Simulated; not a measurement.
# Charge state −1 of Si_O in ZrO2 (P2_1/c), part 2 of 2

How does the lattice of ZrO2 (P2_1/c) respond to Si_O at charge −1, and which states lie at the filling edge? The model is a cell of 96 host atoms with 1 O taken out and 1 Si put in.

Plane-wave PAW DFT, r2SCAN; relaxation and single points of a defect supercell at fixed charge in a uniform background.

So far: The structure; Relaxation, r2SCAN.

## (2) Relaxation, r2SCAN (continued)

Level of this step: plane-wave PAW DFT, r2SCAN; relaxation of all atoms of a defect supercell at fixed charge in a uniform background; PAW set soft_1.

The steps of the relaxation:

```csv
step,energy less that of the first step (eV),largest force component (eV/Å)
1,0.0000,10.0242
2,-5.0269,3.8442
3,-7.4656,1.4150
4,-8.0702,0.8415
5,-8.5000,0.7640
6,-8.8460,0.5665
7,-9.0897,0.3667
8,-9.1407,0.3748
9,-9.1789,0.1572
10,-9.1859,0.0700
11,-9.1883,0.0388
12,-9.1893,0.0261
13,-9.1899,0.0216
14,-9.1904,0.0183
```

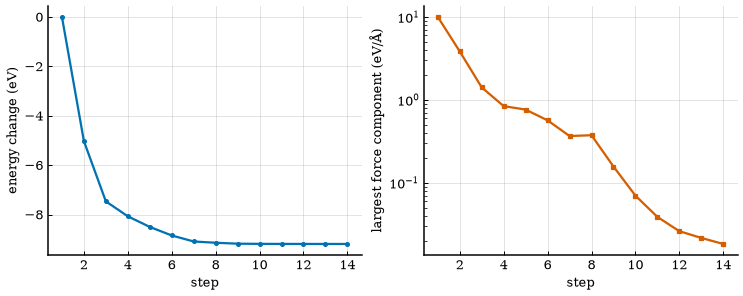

Energy and largest force along the relaxation.

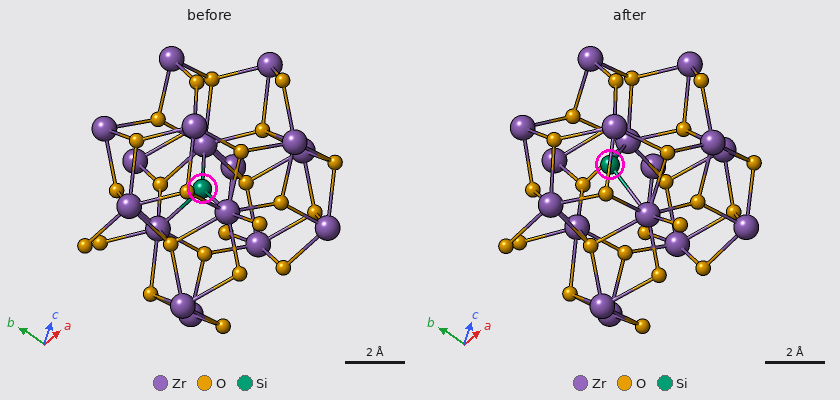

Before and after: the atoms that start within 5 Å of the centre. Si24, which moves most, is ringed if it is among them.

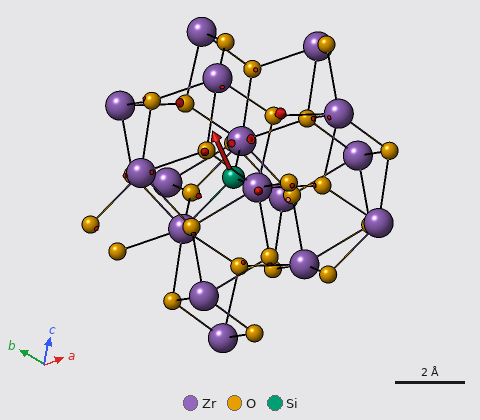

Displacements in the relaxation from the typed sites near the centre, exaggerated, the mean shift taken out; the longest in the cell stands for 1.07 Å.

The atoms that moved most (Å, from the sites as typed, ahead of the random displacement, the mean shift of all atoms taken out):

```
atom      dx      dy      dz  length
Si24  -0.319   0.614   0.813   1.068
 O23  -0.217  -0.322   0.287   0.482
Zr88   0.292  -0.004  -0.021   0.292
 O90   0.126   0.218  -0.119   0.278
Zr14  -0.180  -0.137   0.053   0.232
 O20  -0.190  -0.079   0.047   0.212
 O91   0.135   0.103  -0.088   0.191
 O65   0.066  -0.135  -0.055   0.160
```

The largest force component ends at 0.0183 eV/Å, within the tolerance of 0.02 eV/Å. The energy fell by 9.19 eV, counted from the randomly displaced start.

Neighbours of Si24 at the end:

```
atom  distance (Å)
 O90         2.431
Zr88         2.452
Zr14         2.504
Zr13         2.759
 Zr1         2.767
 O43         2.778
 O45         2.784
 O23         2.795
```

## (3) Single point

The relaxed structure is kept and the sampling changed to a 2×2×2 shifted mesh. This run also reports how far each state near the gap is spread, and the spin density at the nuclei.

The sampling is now a 2×2×2 shifted mesh.

qm1_M1.point/input.yaml

```yaml
crystal:
  checkpoint: "../qm1_M1.relax.run"
  host: checkpoint
total_charge: -1
basis:
  ecutwfc: 500
  xc_grid: 2
hamiltonian:
  xc: r2scan
  pseudopotentials: { kind: paw, paw: { folder: soft_1 } }
kpoints:
  mp_grid: { grid: [2, 2, 2], shift: [0.5, 0.5, 0.5] }
magnetization:
  spin_polarized: true
  initial_magnetization: 1
  spin_locking: { lock_magnetization: hard }
scf:
  occupations: { method: fermi_dirac, width: 0.01 }
  max_iter: 60
output:
  forces: true
  eigenvalues: true
  charged_corrections:
    epsilon: [[5.41, 0.0, 0.17], [0.0, 5.46, 0.0], [0.17, 0.0, 5.06]]
    static_epsilon: [[24.57, 0.0, 1.56], [0.0, 22.75, 0.0], [1.56, 0.0, 17.9]]
    defect_position: [0.465398, 0.416844, 0.577988]
  eigenstates: { localisation: true }
  populations: true
  efg: {}
  band_densities: [{ bands: [v1, v1] }, { bands: [c1, c1] }]
  write_density: true
  write_potential: true
  volumetric_format: npy
checkpoint:
  read: "../qm1_M1.relax.run"
  write: "../qm1_M1.point.run"
  compress: false
  write_wavefunctions: false
  write_every: 100000
```

Command:

```
dft run input.yaml --threads 4 --pin off --max-ram 15073MiB --backend cpu --events-out ev --progress --plain --runs-dir out
```

Numbers of over 12 decimals in the logs are rounded to 6 here.

Log:

```text
[...]
crystal.checkpoint: the structure is that of <dir>, a `relax` run, at its step 14: its result, under r2scan at a charge of -1 e; 96 atoms read, 0 with a starting moment; crystal.structure_sha256 for this input is
Zr: output.efg is read without spin–orbit coupling, which moves field gradients at and beside such atoms by some per cent and up to a factor of two; PAW files take it under magnetization.noncollinear and magnetization.spin_orbit
[...]
Crystal: 96 atoms, lattice volume = 1132.759 Å³
Basis set: ecut = 500 eV, 28759 PW (Γ), exchange–correlation on 160×160×160 points (8 copies of the dense FFT grid, shifted against one another)
Bands: 480, of which v1, the nominal top of the filled ones, is band 384 counted from 1 (383 counted from 0)
Symmetry: 1 space group operations
[...]
k-points: 4 of 8 (time reversal used)
[...]
Stability of the state it starts from, as read at its close in the collinear treatment: not read, because the mixer in use, unlike msr1, does not test its closes by its own steps (another_mixer); its run was given moments
Starting moments: Σ|m| = 1 μB on 96 of 96 sites; this step starts from the density that it was given
[...]
SCF iter   6: F=-170873.412105 eV  HF=-170873.412105 eV  |F-HF|=8.73e-10  |Δ(HF+E_count)|=   3.25e-8  Δρ=1.06e-6 (↑1.06e-6 ↓1.06e-6)  dr2=4.46e-8  dr2_τ=5.27e-10  dr2_m=3.91e-10  M=1.000 μB ∫|m|=1.196 μB  ethr=1.30e-11  ⟨swp⟩=9.1  Hψ=20897  notcnv=0
SCF 1 converged in 6 iterations: F = -170873.412105 eV  dr2 = 4.46e-8
[...]
this state was not tested for a lower state beside it, because the mixer in use, unlike msr1, does not test its closes by its own steps (another_mixer; see scf.mixing.algorithm and scf.lower_state_search)
SCF converged after 6 iterations
Magnetization: 1.0000 μB (384.0000 up, 383.0000 down)
Absolute magnetization: 1.2070 μB (∫|ρ↑−ρ↓|, with the PAW one-centre terms)
[...]
Per-site moments (μB) at R_I (Å): [(0.016111, 0.846664), (0.000298024, 0.844447), (-0.000285177, 0.852357), [... 93 left out ...]
Free energy (F): -170873.412105 eV
[...]
Internal energy: -170873.412105 eV  (E = F + TS)
E sigma→0 (E₀):  -170873.412105 eV
Fermi energy:    13.528462 (↑ 13.676106, ↓ 13.466400) eV
[...]
--- Forces (eV/Å), atoms counted from 1 ---
  atom   1  Zr     0.00790551     0.00754620     0.00042169
  atom   2  Zr    -0.00796854     0.00502379     0.00927421
  [... 7 atoms left out ...]
  atom  10  O     -0.00026953     0.00013050     0.00671102
  atom  11  O     -0.00277317    -0.00022439    -0.00257426
  [... 2 atoms left out ...]
  atom  14  Zr    -0.01077376     0.01407804    -0.00694654
  [... 9 atoms left out ...]
  atom  24  Si    -0.00470094     0.01005122     0.00131550
  [... 41 atoms left out ...]
  atom  66  O      0.01293950    -0.00867740     0.00242974
  [... 1 atom left out ...]
  atom  68  O     -0.00323888    -0.00185040     0.00400940
  [... 8 atoms left out ...]
  atom  77  O     -0.00529931    -0.00111668    -0.00474269
  [... 10 atoms left out ...]
  atom  88  Zr     0.01615422     0.00331637     0.00121820
  [... 1 atom left out ...]
  atom  90  O      0.00080503    -0.00678020    -0.00310399
  [... 6 atoms left out ...]
  max |Σ_I F_I| component: 8.37e-4 eV/Å
--- PAW observables at the nuclei: V_zz in 10²¹ V/m², potentials from the cell's mean, atoms counted from 1 ---
  atom   1  Zr V_zz =    +5.588292   η = 0.3807   by run symmetry: allowed
            electrostatic potential = -5924.876851 V   contact ρ = 508395.213880 e/Å³   contact ρ_s (e/Å³): all electrons -0.049295, valence -0.012572
  [... 16 lines on atoms farther from the defect left out ...]
  atom  10  O  V_zz =    +1.491926   η = 0.6856   by run symmetry: allowed
[...]
atom  11  O  V_zz =    -1.778764   η = 0.9297   by run symmetry: allowed
[...]
atom  14  Zr V_zz =    -7.362145   η = 0.7531   by run symmetry: allowed
[...]
atom  24  Si V_zz =    +9.821469   η = 0.3492   by run symmetry: allowed
[...]
atom  66  O  V_zz =    +1.234515   η = 0.9944   by run symmetry: allowed
[...]
atom  68  O  V_zz =    +1.756909   η = 0.0864   by run symmetry: allowed
[...]
atom  77  O  V_zz =    +1.452348   η = 0.9535   by run symmetry: allowed
[...]
atom  88  Zr V_zz =    -7.434304   η = 0.3985   by run symmetry: allowed
[...]
atom  90  O  V_zz =    -1.715973   η = 0.8322   by run symmetry: allowed
[...]
F Makov-Payne    = n/a  (the rows are of the electrons' constant alone; dft place-levels tells what screens the charge)
[...]
--- Band table (eV; the first three rows and the last of 8) ---
[...]
[... further k-points left out ...]
--- Löwdin populations: 96 sites ---
  site symbol       q [e]    m [muB]
     0     Zr     10.5893     0.0469
     1     Zr     10.4554     0.0010
  [... 7 atoms left out ...]
     9      O      6.7433    -0.0021
    10      O      6.7063     0.0042
  [... 2 atoms left out ...]
    13     Zr     10.6923     0.2309
  [... 9 atoms left out ...]
    23     Si      4.3647     0.4508
  [... 41 atoms left out ...]
    65      O      6.7147     0.0107
  [... 1 atom left out ...]
    67      O      6.7294     0.0070
  [... 8 atoms left out ...]
    76      O      6.7036     0.0058
  [... 10 atoms left out ...]
    87     Zr     10.7308     0.0191
  [... 1 atom left out ...]
    89      O      6.7112     0.0669
  [... 6 atoms left out ...]
  spilling = 0.004217 (of n_electrons = 767.000000)
--- Band densities, each state counted as filled ---
  window                                       electrons  max residual (eV)  cut levels
  bands: [v1, v1]                    1.000000 + 1.000000             1.3e-4           0
  bands: [c1, c1]                    1.000000 + 1.000000             7.2e-5           0
```

It took 9.8 min on 4 threads of Arm Neoverse V2, shared host; peak memory 12 GiB.

Under r2SCAN at a 2×2×2 shifted mesh the largest force component on this structure is 0.02 eV/Å.

States next to the filling edge at the first k-point, on the run's own zero (eigenstates.tsv). The participation number counts the atoms that a state is spread over, of 96; bands count from 0.

```csv
spin,band,energy (eV),occupation,participation,largest share on,share
down,377,9.780,1.00,45.2,O42,0.08
down,378,9.841,1.00,37.1,O90,0.06
down,379,9.968,1.00,22.9,O23,0.10
down,380,10.000,1.00,22.3,O42,0.08
down,381,12.116,1.00,6.1,Si24,0.37
down,382,12.862,1.00,5.9,Si24,0.38
down,383,14.062,0.00,10.6,Si24,0.24
down,384,14.401,0.00,57.8,Zr52,0.04
down,385,14.486,0.00,51.0,Zr38,0.04
down,386,14.627,0.00,44.7,Zr14,0.07
down,387,14.666,0.00,51.3,Zr26,0.04
up,378,9.813,1.00,39.7,O42,0.05
up,379,9.939,1.00,19.9,O12,0.09
up,380,9.998,1.00,20.7,O42,0.09
up,381,11.999,1.00,6.0,Si24,0.37
up,382,12.740,1.00,5.8,Si24,0.38
up,383,12.987,1.00,5.8,Si24,0.36
up,384,14.375,0.00,52.3,Zr88,0.06
up,385,14.445,0.00,52.7,Zr49,0.04
up,386,14.596,0.00,43.5,Zr14,0.08
up,387,14.657,0.00,51.4,Zr88,0.05
up,388,14.693,0.00,52.5,Zr52,0.04
```

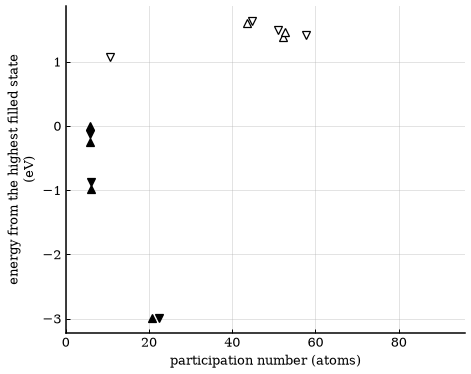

States next to the filling edge at the first k-point: energy against spread. Filled marks are occupied, open marks empty; triangles up and down are the spins.

Under r2SCAN at the first k-point of a 2×2×2 shifted mesh, the highest filled state is spin up, spread over 6 of 96 atoms, and the lowest empty one, 1.08 eV above it, is spin down, spread over 11 of 96 atoms.

Valence electrons by atom (Löwdin), nearest atoms first, with the excess over far atoms of the same element, which can also hold differences between inequivalent host sites (the log counts sites from 0):

```csv
atom,distance from the centre (Å),electrons,excess
Si24,1.06,4.365,-
Zr1,2.16,10.589,0.127
Zr14,2.28,10.692,0.230
Zr88,2.31,10.731,0.268
O10,2.60,6.743,0.015
O77,2.60,6.704,-0.024
O66,2.75,6.715,-0.013
O11,2.76,6.706,-0.022
```

The largest moments in the atoms' spheres: Si24 0.23, Zr14 0.10, O90 0.06, O43 0.04, Zr1 0.02, O23 0.02 μB.

Contact couplings A = (2/3) μ0 ge μB gN μN ρs / (2S h), for each element's most abundant magnetic isotope:

```csv
atom,isotope,distance from the centre (Å),contact spin density (e/Å³),A (MHz)
Zr14,91Zr,2.28,2.35,-145.2
Si24,29Si,1.06,0.975,-128.4
O90,17O,3.04,0.525,-47.1
O43,17O,3.06,0.426,-38.3
O45,17O,3.73,0.193,-17.3
O21,17O,4.38,0.162,-14.5
Zr88,91Zr,2.31,-0.174,10.8
O66,17O,2.75,0.0927,-8.3
Zr27,91Zr,5.02,0.114,-7.1
O23,17O,3.21,0.0709,-6.4
```

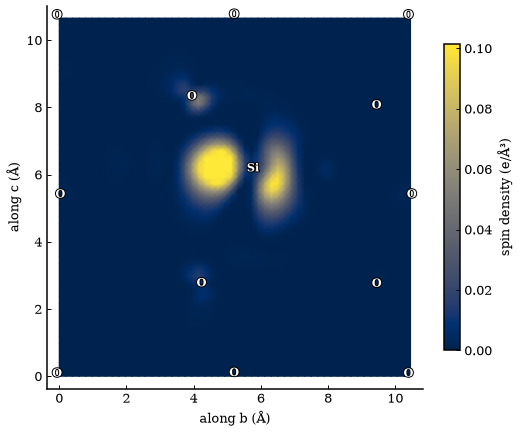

Spin density in the bc plane at fractional x = 0.465, through the centre, with atoms of O and Si within 0.45 Å of it.

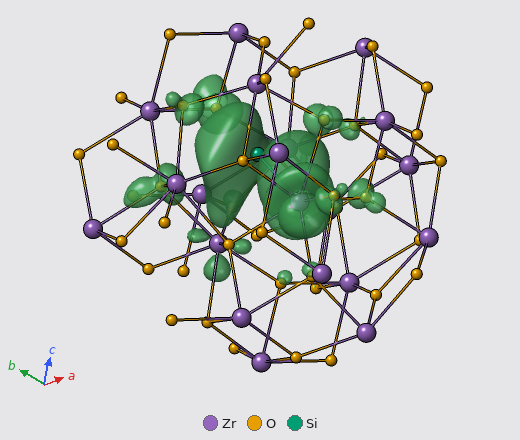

Surface of spin density = 0.011 e/Å³, which holds about 70 % of the integral of its size. Atoms within 5.5 Å of the centre are drawn.

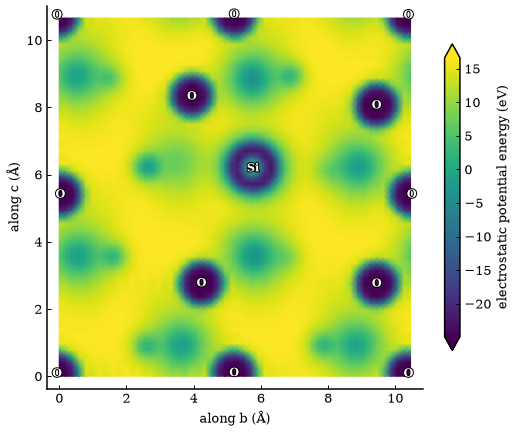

Electrostatic potential energy in the bc plane at fractional x = 0.465, through the centre, with atoms of O and Si within 0.45 Å of it. With pseudopotentials it is smooth inside the atoms' cores, unlike the true potential.

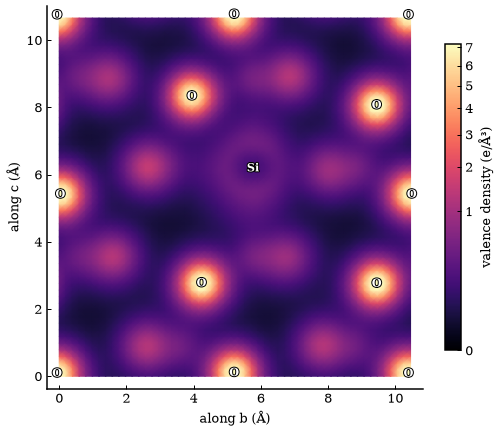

Valence density in the bc plane at fractional x = 0.465, through the centre, with atoms of O and Si within 0.45 Å of it. It is the smooth field of the valence electrons, not physical close to the nuclei. The colour scale is stretched toward low values.

From the caveats of place-levels on the r2SCAN run of this state at a 2×2×2 shifted mesh, each cut to its opening words:

- charge −1 (1 μB): its alignment with the host at atomic sites is doubtful: the mean over the far sites moves by +0.0611 eV from their farther parts to their nearer, more than [...]
- charge −1 (1 μB): the far atoms show a dipole or second moment of the defect's charge, for which the correction takes or leaves out 0.084 eV: further moments aren't read, and [...]
- charge −1 (1 μB): flagged: stability check not made

## (4) Summary of results

- charge: −1
- total moment: 1.00 μB, locked in the input
- energy gained in the first finished relaxation of this state as set up: 9.19 eV, from the randomly displaced start
- largest displacement from the ideal sites: 1.07 Å
- neighbours of Si24: O 2.43, Zr 2.45, Zr 2.50, Zr 2.76, Zr 2.77, O 2.78, O 2.78, O 2.79 Å
- move of Si24 off its site: 1.07 Å
- highest filled state at the first k-point: spin up, spread over 6 of 96 atoms
- lowest empty state at the first k-point: 1.08 eV above it, spin down, spread over 11 of 96 atoms
- largest contact hyperfine coupling: -145 MHz (91Zr, Zr14)

At charge −1 the cell relaxes by 9.19 eV from its start (a figure that depends in part on that start) in its first finished relaxation; after the last one (r2SCAN) atoms stand up to 1.07 Å from the ideal sites; at the first k-point the highest filled state is spread over 6 of 96 atoms and the lowest empty one lies 1.08 eV above it. place-levels (r2SCAN) holds charge −1 at 1 μB, and puts (0/−1) at 4.05 eV (no change of the lowest state) and (−1/−2) at 3.58 eV (no change of the lowest state) above the valence top, with a gap of 4.16 eV. The energy fell by 9.190 eV from the randomly displaced start; against the sites as typed, Si24 ends farthest off, by 1.07 Å, once the mean shift is taken out. Si24 ends 1.06 Å from where it was put, so the defect's name tells the start alone. Against a neutral run at the same places, place-levels reads the difference in charge as narrow (1.65 Å where it is widest against the cell, wide from 1.81 Å); the carrier so read can be that of either run. Limits: r2SCAN makes the gap too small and tends to spread out bound carriers.

[Logs are printed without paths, hosts, clocks, repeated set-up lines and the standing remarks that a program may print on its own settings, such as how far it seeks lower states.]

[Hosts, paths, dates, database ids (printed as entryN), source tags and the programs' standing remarks are cut or masked in the printed files.]

[A defect's name tells the site on which it was built; relaxed atoms can leave that site.]

[For some hosts the program warned that the k-mesh of the response run may be too coarse for force constants and the static dielectric constant; such warnings are not shown here.]
